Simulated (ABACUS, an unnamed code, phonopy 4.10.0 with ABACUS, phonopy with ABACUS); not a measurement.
**AgBr (F-43m): what a setting does to phonons from forces**

Aim: how the phonons of AgBr (F-43m) from displaced cells move with one setting.

Program: ABACUS 3.10.1. Level of theory: DFT LDA, scalar-relativistic, plane waves, PseudoDojo norm-conserving pseudopotentials (first level). Results are calculated unless marked as measured.

## (1) Starting point

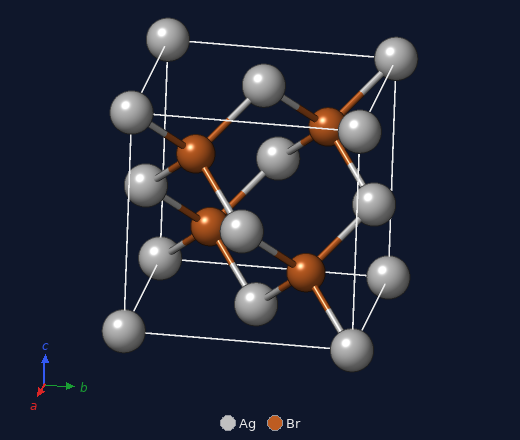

The starting structure, seen slightly off an axis (silver light grey, bromine orange). This picture shows the conventional cell, with its axes. Bonds to atoms that aren't drawn are left out. Some periodic images of atoms are drawn too.

## (2) A first look

A cheap run with smearing and empty bands tells whether the crystal has a gap, which sets the smearing width and the k meshes later on.

This step: DFT LDA, scalar-relativistic, plane waves, PAW; PAW set soft_1 (unnamed code).

File input.yaml:

```yaml
crystal:
  lattice:
    - [-3.11989634, 0.0, 3.11989634]
    - [0.0, 3.11989634, 3.11989634]
    - [-3.11989634, 3.11989634, 0.0]
  atoms:
    - { symbol: Ag, position: [0.0, 0.0, 0.0] }
    - { symbol: Br, position: [0.75, 0.75, 0.75] }
kpoints:
  mp_grid: { grid: [6, 6, 6] }
hamiltonian:
  xc: lda
  pseudopotentials: { kind: paw, paw: { folder: soft_1 }, xc_functional: pbe }
scf:
  occupations: { method: gaussian, width: 0.1 }
output:
  forces: true
  stress: true
  eigenvalues: true
```

Run with:

```bash
dft run input.yaml --threads 2 --pin off --max-ram 5120MiB --backend cpu --events-out ev --progress --plain --runs-dir out
```

Numbers of over 12 decimals in the logs are rounded to 6 here.

The program printed:

```text
Engine: dft, x86_64-unknown-linux-gnu
Pseudopotentials: kind: paw
Pseudopotential: Ag, paw, valence charge 19, recommended cutoff 420 eV (normal), soft_1/Ag.paw
Pseudopotential: Br, paw, valence charge 7, recommended cutoff 420 eV (normal), soft_1/Br.paw
Functional definition: SPW92
  exchange = slater_x
  correlation = pw_c
Crystal: 2 atoms, lattice volume = 60.737 Å³
Basis set: ecut = 420 eV, 1243 PW (Γ)
Bands: 17, of which v1, the nominal top of the filled ones, is band 13 counted from 1 (12 counted from 0)
Symmetry: 24 space group operations
Space group: F-43m (ITA 216), of the structure as read, at distance tolerance 3.9e-5 Å
k-points: 16 of 216 (time reversal used)
Non-local potential: Ag, projectors of the file, l = 0: 3, l = 1: 2, l = 2: 2, l = 3: 1
Non-local potential: Br, projectors of the file, l = 0: 2, l = 1: 2, l = 2: 2
[...]
E_ewald      = -2415.145881
  E_core_change = 0.931319  (= ΣΔE_core)
  E_smearing   = -0.000000  (= −TS)
  E_closure    = 0.000000  (closes the sum)
  Σ components = -10152.397134   (vs F -10152.397134, Δ=0.00e0)
--- Forces (eV/Å), atoms counted from 1 ---
  atom   1  Ag    -0.00000000     0.00000000    -0.00000000
  atom   2  Br    -0.00000000    -0.00000000     0.00000000
  max |Σ_I F_I| component: 1.34e-16 eV/Å
--- Stress (GPa, compression-positive) ---
       -3.529367      -0.000000       0.000000
       -0.000000      -3.529367       0.000000
        0.000000       0.000000      -3.529367
  P = ⅓ Tr σ = -3.5294 GPa (-35.294 kbar)
--- Band table (eV; the first three rows and the last of 16) ---
  k-point 0: bands = [... 9 lower, 2.1632, 4.6141, 4.6141, 4.6141, 5.4011, 11.6795, 11.6795, 11.6795]
  k-point 1: bands = [... 9 lower, 2.1582, 3.7695, 4.4655, 4.4655, 6.3493, 11.0729, 11.9233, 11.9233]
  k-point 2: bands = [... 9 lower, 2.1790, 2.7677, 4.1576, 4.1576, 7.3523, 10.8756, 12.1279, 12.1279]
  k-point 15: bands = [... 9 lower, 2.3596, 2.3887, 2.8327, 3.3304, 9.5788, 9.6208, 12.4170, 12.5983]
[key lines of the parts left out:]
SCF converged after 8 iterations
Free energy (F): -10152.397134 eV
Fermi energy:    5.014399 eV
```

It took 1.8 s on 2 threads of Intel Xeon Platinum 8488C (Sapphire Rapids), shared host; peak memory 0.36 GiB.

Worked out from the results:

- pressure: -3.529 GPa
- volume per atom: 30.37 Å³
- gap on the k-mesh: 0.7870 eV

A gap of 0.79 eV opens on this mesh, so the crystal is taken as an insulator; the start stands at -3.5 GPa.

## (3) The level's own cell, ABACUS LDA

A level has its own equilibrium cell, which is sought here. Plane waves with PseudoDojo NC potentials: the basis doesn't move with the atoms and converges with the cutoff.

This step: DFT LDA, scalar-relativistic, plane waves, PseudoDojo norm-conserving pseudopotentials (ABACUS 3.10.1).

File relax.py:

```python
import os
import numpy as np
from ase.io import read, write
import re
import subprocess
from ase.calculators.calculator import Calculator, all_changes
from ase.data import atomic_masses, atomic_numbers
from ase.units import Bohr, GPa
from ase.constraints import FixSymmetry
from ase.optimize import BFGS
from ase.filters import FrechetCellFilter

INPUT = """INPUT_PARAMETERS
calculation scf
basis_type pw
dft_functional lda
ecutwfc 90.0
pseudo_dir ../pseudo
smearing_method gauss
smearing_sigma 0.002
scf_thr 1e-10
scf_nmax 200
mixing_type broyden
mixing_beta 0.5
symmetry 1
cal_force 1
cal_stress 1
"""
KPT = "K_POINTS\n0\nGamma\n6 6 6 0 0 0\n"


class Abacus(Calculator):
    implemented_properties = ['energy', 'free_energy', 'forces', 'stress']

    def calculate(self, atoms=None, properties=None, system_changes=all_changes):
        super().calculate(atoms, properties, system_changes)
        a, d = self.atoms, self.directory
        elements = list(dict.fromkeys(a.symbols))
        stru = 'ATOMIC_SPECIES\n' + ''.join(f'{e} {atomic_masses[atomic_numbers[e]]:.4f} {e}.upf\n' for e in elements)
        stru += f'\nLATTICE_CONSTANT\n{1 / Bohr:.10f}\n\nLATTICE_VECTORS\n' + ''.join('%.10f %.10f %.10f\n' % tuple(v) for v in a.cell)
        stru += '\nATOMIC_POSITIONS\nDirect\n'
        for e in elements:
            x = a.get_scaled_positions(wrap=False)[a.symbols == e]
            stru += f'\n{e}\n0.0\n{len(x)}\n' + ''.join('%.10f %.10f %.10f 1 1 1\n' % tuple(v) for v in x)
        os.makedirs(d, exist_ok=True)
        for name, text in (('INPUT', INPUT), ('KPT', KPT), ('STRU', stru)):
            open(f'{d}/{name}', 'w').write(text)
        subprocess.run('abacus > abacus.out', shell=True, cwd=d, check=True)
        log = open(f'{d}/OUT.ABACUS/running_scf.log').read()
        if 'convergence has not been achieved' in log:
            raise RuntimeError('SCF not converged')
        rows = lambda head, n, k: np.array([l.split()[-3:] for l in log.split(head)[-1].split('\n') if len(l.split()) == k and re.search(r'\d\.\d', l)][:n], float)
        self.results['energy'] = self.results['free_energy'] = float(re.findall(r'!FINAL_ETOT_IS\s+(\S+)', log)[-1])
        self.results['forces'] = rows('TOTAL-FORCE (eV/Angstrom)', len(a), 4)
        if 'TOTAL-STRESS' in log:
            self.results['stress'] = -rows('TOTAL-STRESS (KBAR)', 3, 3).flat[[0, 4, 8, 5, 2, 1]] * 0.1 * GPa


def calculator(label):
    return Abacus(directory=label)

atoms = read('POSCAR')
atoms.set_constraint(FixSymmetry(atoms, symprec=1e-3))
atoms.calc = calculator('relax')
opt = BFGS(FrechetCellFilter(atoms), trajectory='relax.traj')
if not opt.run(fmax=0.002, steps=80):
    raise RuntimeError('relaxation not converged')
print('cell', atoms.cell.cellpar().round(4), 'volume per atom', round(atoms.get_volume() / len(atoms), 4))
```

File POSCAR:

```
Ag Br
 1.0000000000000000
    -3.1198963399999999    0.0000000000000000    3.1198963399999999
     0.0000000000000000    3.1198963399999999    3.1198963399999999
    -3.1198963399999999    3.1198963399999999    0.0000000000000000
 Ag  Br 
   1   1
Direct
 -0.0000000000000000  0.0000000000000000 -0.0000000000000000
  0.7500000000000000  0.7500000000000000  0.7500000000000000
```

Run with:

```bash
OMP_NUM_THREADS=2 python relax.py
```

The program printed:

```text
Info: Local MPI proc number: 1,OpenMP thread number: 2,Total thread number: 2,Local thread limit: 192
Info: Local MPI proc number: 1,OpenMP thread number: 2,Total thread number: 2,Local thread limit: 192
Info: Local MPI proc number: 1,OpenMP thread number: 2,Total thread number: 2,Local thread limit: 192
```

The run was cut off at its time limit.

No relaxed cell came of it, so the runs below take the starting cell.

## (4) Displaced cells, k mesh 2×2×2

At the zone centre all cells move alike, so single atoms of the unit cell are moved, by 0.02 Å along the few directions that symmetry leaves unlike. No relaxation ended before, so this is the starting cell.

forces.py, as its differences from relax.py of step 3:

```diff
@@ -8,5 +8,3 @@
 from ase.units import Bohr, GPa
-from ase.constraints import FixSymmetry
-from ase.optimize import BFGS
-from ase.filters import FrechetCellFilter
+from glob import glob
 
@@ -16,3 +14,3 @@
 dft_functional lda
-ecutwfc 90.0
+ecutwfc 78.0
 pseudo_dir ../pseudo
@@ -26,5 +24,5 @@
 cal_force 1
-cal_stress 1
+cal_stress 0
 """
-KPT = "K_POINTS\n0\nGamma\n6 6 6 0 0 0\n"
+KPT = "K_POINTS\n0\nGamma\n2 2 2 0 0 0\n"
 
@@ -61,8 +59,8 @@
 
-atoms = read('POSCAR')
-atoms.set_constraint(FixSymmetry(atoms, symprec=1e-3))
-atoms.calc = calculator('relax')
-opt = BFGS(FrechetCellFilter(atoms), trajectory='relax.traj')
-if not opt.run(fmax=0.002, steps=80):
-    raise RuntimeError('relaxation not converged')
-print('cell', atoms.cell.cellpar().round(4), 'volume per atom', round(atoms.get_volume() / len(atoms), 4))
+forces = []
+for name in sorted(glob('POSCAR-*')):
+    atoms = read(name, format='vasp')
+    atoms.calc = calculator(name.replace('POSCAR', 'disp'))
+    forces.append(atoms.get_forces())
+    print(name, 'energy', round(atoms.get_potential_energy(), 6), 'eV  largest force', round(float(abs(forces[-1]).max()), 5), 'eV/A', flush=True)
+np.save('forces.npy', np.array(forces))
```

POSCAR is that of step 3.

File displace.py:

```python
import phonopy
from phonopy.interface.calculator import read_crystal_structure, write_supercells_with_displacements

cell, info = read_crystal_structure('POSCAR', interface_mode='vasp')
ph = phonopy.Phonopy(cell, supercell_matrix=[1, 1, 1], primitive_matrix='P')
ph.generate_displacements(distance=0.02)
write_supercells_with_displacements('vasp', ph.supercell, ph.supercells_with_displacements)
ph.save('phonopy_disp.yaml')
print(len(ph.supercells_with_displacements), 'displaced supercells of', len(ph.supercell), 'atoms')
```

Run with:

```bash
python displace.py
OMP_NUM_THREADS=2 python forces.py
```

The program printed:

```text
Info: Local MPI proc number: 1,OpenMP thread number: 2,Total thread number: 2,Local thread limit: 192
POSCAR-001 energy -4646.485205 eV  largest force 0.01986 eV/A
Info: Local MPI proc number: 1,OpenMP thread number: 2,Total thread number: 2,Local thread limit: 192
POSCAR-002 energy -4646.485222 eV  largest force 0.01987 eV/A
```

Numbers from this step:

| Quantity | Value |
| --- | --- |
| net force left over, by displaced cell | 0, 0 eV/Å |

The largest force component is 0.020 eV/Å.

## (5) From forces to phonons, k mesh 2×2×2

Forces over shifts give the constants, symmetry fills in the rest, and the drift of the forces is removed so that the acoustic modes vanish at Γ.

File phonons.py:

```python
import numpy as np
import phonopy

ph = phonopy.load('phonopy_disp.yaml', produce_fc=False, is_nac=False)
f = np.load('forces.npy')
ph.forces = f - f.mean(axis=1, keepdims=True)
ph.produce_force_constants()
ph.symmetrize_force_constants()
ph.run_qpoints([[0, 0, 0]])
print('THz', np.round(ph.qpoints.frequencies[0], 3))
ph.set_irreps([0, 0, 0], degeneracy_tolerance=0.05)
ph.show_irreps()
```

Run with:

```bash
python phonons.py
```

The program printed:

```text
THz [-0.     0.     0.     2.735  2.735  2.735]

-------------------------------
  Irreducible representations
-------------------------------
q-point: [0. 0. 0.]
Point group: -43m
Point group at q-point: -43m

Original rotation matrices:

     1         2         3         4         5         6
 --------  --------  --------  --------  --------  --------
  1  0  0  -1 -1 -1   0  1  0   0  0  1   0  0  1   1  0  0
  0  1  0   0  0  1   1  0  0  -1 -1 -1  -1 -1 -1   0  1  0
  0  0  1   1  0  0  -1 -1 -1   0  1  0   1  0  0  -1 -1 -1

     7         8         9        10        11        12
 --------  --------  --------  --------  --------  --------
 -1 -1 -1   0  1  0   0  0  1   1  0  0  -1 -1 -1   0  1  0
  0  0  1   1  0  0   0  1  0   0  0  1   1  0  0  -1 -1 -1
  0  1  0   0  0  1  -1 -1 -1   0  1  0   0  0  1   1  0  0

    13        14        15        16        17        18
 --------  --------  --------  --------  --------  --------
  1  0  0  -1 -1 -1   0  1  0   0  0  1  -1 -1 -1   0  1  0
 -1 -1 -1   0  1  0   0  0  1   1  0  0   0  1  0   0  0  1
  0  1  0   0  0  1   1  0  0  -1 -1 -1   1  0  0  -1 -1 -1

    19        20        21        22        23        24
 --------  --------  --------  --------  --------  --------
  0  0  1   1  0  0   0  1  0   0  0  1   1  0  0  -1 -1 -1
  1  0  0  -1 -1 -1  -1 -1 -1   0  1  0   0  0  1   1  0  0
  0  1  0   0  0  1   0  0  1   1  0  0  -1 -1 -1   0  1  0

Transformation matrix:

-0.500  0.000 -0.500
 0.000  0.500  0.500
 0.500  0.500  0.000

Rotation matrices after transformation matrix:

     E        S4        C2        S4        C2        sgd
 --------  --------  --------  --------  --------  --------
  1  0  0   0  1  0  -1  0  0   0 -1  0   1  0  0   0  1  0
  0  1  0  -1  0  0   0 -1  0   1  0  0   0 -1  0   1  0  0
  0  0  1   0  0 -1   0  0  1   0  0 -1   0  0 -1   0  0  1

    C2        sgd       C3        sgd       C3        S4
 --------  --------  --------  --------  --------  --------
 -1  0  0   0 -1  0   0  0  1   0  0 -1   0  0  1   0  0 -1
  0  1  0  -1  0  0   1  0  0   0  1  0  -1  0  0   0 -1  0
  0  0 -1   0  0  1   0  1  0  -1  0  0   0 -1  0   1  0  0

    C3        sgd       C3        S4        C3        S4
 --------  --------  --------  --------  --------  --------
  0  0 -1   0  0  1   0  0 -1   0  0  1   0  1  0  -1  0  0
  1  0  0   0  1  0  -1  0  0   0 -1  0   0  0  1   0  0 -1
  0 -1  0   1  0  0   0  1  0  -1  0  0   1  0  0   0  1  0

    C3        sgd       C3        sgd       C3        S4
 --------  --------  --------  --------  --------  --------
  0 -1  0   1  0  0   0 -1  0   1  0  0   0  1  0  -1  0  0
  0  0  1   0  0 -1   0  0 -1   0  0  1   0  0 -1   0  0  1
 -1  0  0   0 -1  0   1  0  0   0  1  0  -1  0  0   0 -1  0

Character table:

  1 (  -0.000): T2
    ( 3,   0.0) ( 1, 180.0) ( 1, 180.0) ( 1, 180.0) ( 1, 180.0) ( 1,   0.0)
    ( 1, 180.0) ( 1,   0.0) ( 0,   0.0) ( 1,   0.0) ( 0,   0.0) ( 1, 180.0)
    ( 0,   0.0) ( 1,   0.0) ( 0,   0.0) ( 1, 180.0) ( 0,   0.0) ( 1, 180.0)
    ( 0,   0.0) ( 1,   0.0) ( 0,   0.0) ( 1,   0.0) ( 0,   0.0) ( 1, 180.0)

  4 (   2.735): T2
    ( 3,   0.0) ( 1, 180.0) ( 1, 180.0) ( 1, 180.0) ( 1, 180.0) ( 1,   0.0)
    ( 1, 180.0) ( 1,   0.0) ( 0,   0.0) ( 1,   0.0) ( 0,   0.0) ( 1, 180.0)
    ( 0,   0.0) ( 1,   0.0) ( 0,   0.0) ( 1, 180.0) ( 0,   0.0) ( 1, 180.0)
    ( 0,   0.0) ( 1,   0.0) ( 0,   0.0) ( 1,   0.0) ( 0,   0.0) ( 1, 180.0)
```

Numbers from this step:

* highest optical zone-centre mode (no LO-TO term): 91.22 cm⁻¹
* lowest optical zone-centre mode: 91.22 cm⁻¹

No LO-TO term; unit eigenvectors of the mass-weighted matrix. Modes at Γ, with each element's share of the kinetic energy:

```csv
mode,frequency (cm⁻¹),symmetry,Ag %,Br %
1,0.0,T2,57,43
2,0.0,T2,57,43
3,0.0,T2,57,43
4,91.2,T2,43,57
5,91.2,T2,43,57
6,91.2,T2,43,57
```

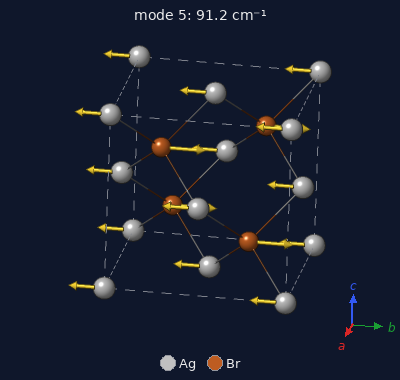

Displacement patterns of mode 5 at Γ; arrows are exaggerated. Bonds to atoms that aren't drawn are left out. Some periodic images of atoms are drawn too.

The lowest optical mode at Γ lies at 91 cm⁻¹.

## (6) Displaced cells, k mesh 3×3×3

Forces are sums over the zone, so the k mesh is scanned at a fixed cell. No relaxation ended before, so this is the starting cell.

Changes to forces.py since step 4:

```diff
@@ -26,3 +26,3 @@
 """
-KPT = "K_POINTS\n0\nGamma\n2 2 2 0 0 0\n"
+KPT = "K_POINTS\n0\nGamma\n3 3 3 0 0 0\n"
```

POSCAR is that of step 4.

displace.py is that of step 4.

Run with:

```bash
python displace.py
OMP_NUM_THREADS=2 python forces.py
```

The program printed:

```text
Info: Local MPI proc number: 1,OpenMP thread number: 2,Total thread number: 2,Local thread limit: 192
POSCAR-001 energy -4646.883094 eV  largest force 0.02055 eV/A
Info: Local MPI proc number: 1,OpenMP thread number: 2,Total thread number: 2,Local thread limit: 192
POSCAR-002 energy -4646.883119 eV  largest force 0.02057 eV/A
```

The largest force component is 0.021 eV/Å.

## (7) Force constants by phonopy, k mesh 3×3×3

phonons.py is that of step 5.

Run with:

```bash
python phonons.py
```

The program printed:

```text
THz [-0.    -0.     0.     2.782  2.782  2.782]

-------------------------------
  Irreducible representations
-------------------------------
q-point: [0. 0. 0.]
Point group: -43m
Point group at q-point: -43m

Original rotation matrices:

     1         2         3         4         5         6
 --------  --------  --------  --------  --------  --------
  1  0  0  -1 -1 -1   0  1  0   0  0  1   0  0  1   1  0  0
  0  1  0   0  0  1   1  0  0  -1 -1 -1  -1 -1 -1   0  1  0
  0  0  1   1  0  0  -1 -1 -1   0  1  0   1  0  0  -1 -1 -1

     7         8         9        10        11        12
 --------  --------  --------  --------  --------  --------
[...]
13        14        15        16        17        18
 --------  --------  --------  --------  --------  --------
[...]
19        20        21        22        23        24
[...]
Transformation matrix:

-0.500  0.000 -0.500
 0.000  0.500  0.500
 0.500  0.500  0.000

Rotation matrices after transformation matrix:

     E        S4        C2        S4        C2        sgd
[...]
C2        sgd       C3        sgd       C3        S4
[...]
C3        sgd       C3        S4        C3        S4
 --------  --------  --------  --------  --------  --------
[...]
C3        sgd       C3        sgd       C3        S4
 --------  --------  --------  --------  --------  --------
[...]
0  0  1   0  0 -1   0  0 -1   0  0  1   0  0 -1   0  0  1
 -1  0  0   0 -1  0   1  0  0   0  1  0  -1  0  0   0 -1  0

Character table:

  1 (  -0.000): T2
    ( 3,   0.0) ( 1, 180.0) ( 1, 180.0) ( 1, 180.0) ( 1, 180.0) ( 1,   0.0)
    ( 1, 180.0) ( 1,   0.0) ( 0,   0.0) ( 1,   0.0) ( 0,   0.0) ( 1, 180.0)
    ( 0,   0.0) ( 1,   0.0) ( 0,   0.0) ( 1, 180.0) ( 0,   0.0) ( 1, 180.0)
[...]
4 (   2.782): T2
[...]
( 0,   0.0) ( 1,   0.0) ( 0,   0.0) ( 1, 180.0) ( 0,   0.0) ( 1, 180.0)
    ( 0,   0.0) ( 1,   0.0) ( 0,   0.0) ( 1,   0.0) ( 0,   0.0) ( 1, 180.0)
```

The highest optical mode goes from 91.2 cm⁻¹ in the first run to 92.8 cm⁻¹ in the same cell.

## (8) The two compared: ABACUS LDA PseudoDojo 78, k 2x2x2 and ABACUS LDA PseudoDojo 78, k 3x3x3

Modes are matched by rank at each shared wavevector, so modes of unlike symmetry can be paired where their order differs.

Worked out from the results:

```
root-mean-square difference : 1.58 cm⁻¹
largest difference          : 1.58 cm⁻¹
```

Mode numbers are those of the first run; the acoustic modes at Γ are left out. Frequencies side by side, by row:

```csv
q (reciprocal lattice),mode,"ABACUS LDA PseudoDojo 78, k 2x2x2 (cm⁻¹)","ABACUS LDA PseudoDojo 78, k 3x3x3 (cm⁻¹)"
0 0 0,4,91.22,92.8
0 0 0,5,91.22,92.8
0 0 0,6,91.22,92.8
```

The largest difference on the solved modes is 1.58 cm⁻¹, 1.7 % of the first level's highest frequency.

## (9) Displaced cells, k mesh 4×4×4

No relaxation ended before, so this is the starting cell.

Changes to forces.py since step 6:

```diff
@@ -26,3 +26,3 @@
 """
-KPT = "K_POINTS\n0\nGamma\n3 3 3 0 0 0\n"
+KPT = "K_POINTS\n0\nGamma\n4 4 4 0 0 0\n"
```

POSCAR is that of step 6.

displace.py is that of step 6.

Run with:

```bash
python displace.py
OMP_NUM_THREADS=2 python forces.py
```

The program printed:

```text
Info: Local MPI proc number: 1,OpenMP thread number: 2,Total thread number: 2,Local thread limit: 192
POSCAR-001 energy -4646.939989 eV  largest force 0.02114 eV/A
Info: Local MPI proc number: 1,OpenMP thread number: 2,Total thread number: 2,Local thread limit: 192
POSCAR-002 energy -4646.940017 eV  largest force 0.02115 eV/A
```

The largest force component is 0.021 eV/Å.

(Part 1 of 2 ends here.)

[Host names and launcher messages were left out of these logs when they were recorded.]

[Logs are printed without paths, hosts, clocks, repeated set-up lines and the standing remarks that a program may print on its own settings, such as how far it seeks lower states.]

[Hosts, paths, dates, database ids (printed as entryN), source tags and the programs' standing remarks are cut or masked in the printed files.]
